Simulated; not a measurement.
# SiO₂: does the functional matter for S of electrons?

SiO₂ (space group R32, No. 155), with a = 7.996 Å and c = 7.863 Å. The same cell, computed in the unnamed code with PBEsol and r²SCAN; rigid bands, constant relaxation time.

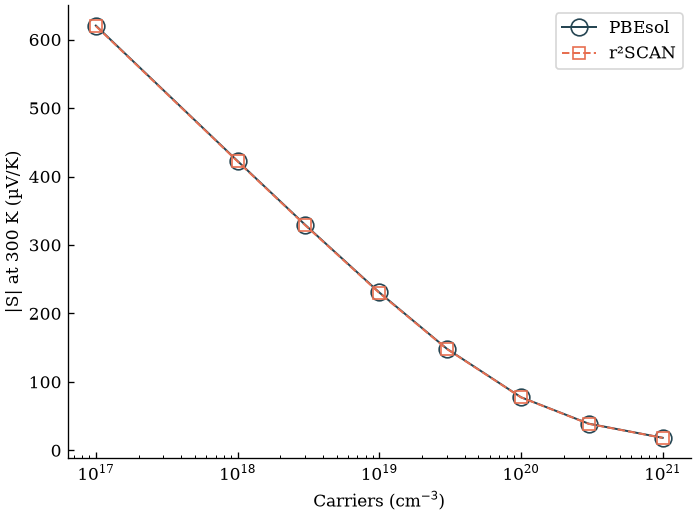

```
functional  gap (eV)  |S| at 10²⁰ cm⁻³ (µV/K)
    PBEsol      5.65                       78
    r²SCAN      6.29                       77
```

The gap ranges from 5.65 to 6.29 eV, but |S| of electrons at 10²⁰ cm⁻³ differs by less than 1 µV/K: with one kind of carrier S depends on the shape of its own band edge, not on the gap. A crystal with so wide a gap can hardly be doped like this; the curves show what its bands alone would give. SiO₂ normally takes another structure (P3₁21).

Measured cost of this study's runs, whether or not they are used above (unnamed code, SiO2, 9 atoms, k-mesh 6×6×6, cutoff 600 eV), all on 4 threads of Arm Neoverse V2, shared host:

| run | level | dense mesh | runs | wall time |
| --- | --- | --- | --- | --- |
| SCF | PBEsol | – | 1 | 6.6 s |
| cell relaxation | PBEsol | – | 2 | 24 to 35 s each |
| SCF, dense-mesh levels and bands, from a saved state | PBEsol | 12×12×12 | 1 | 53 s |
| SCF and states at listed k-points, from a saved state | PBEsol | – | 3 | 11 to 45 s each |
| SCF | r2SCAN | – | 1 | 13 s |
| SCF, dense-mesh levels and bands, from a saved state | r2SCAN | 12×12×12 | 1 | 76 s |
| SCF and states at listed k-points, from a saved state | r2SCAN | – | 3 | 18 to 68 s each |

Each time is that of one step. Some steps read the files of earlier runs, which need not all be listed here.
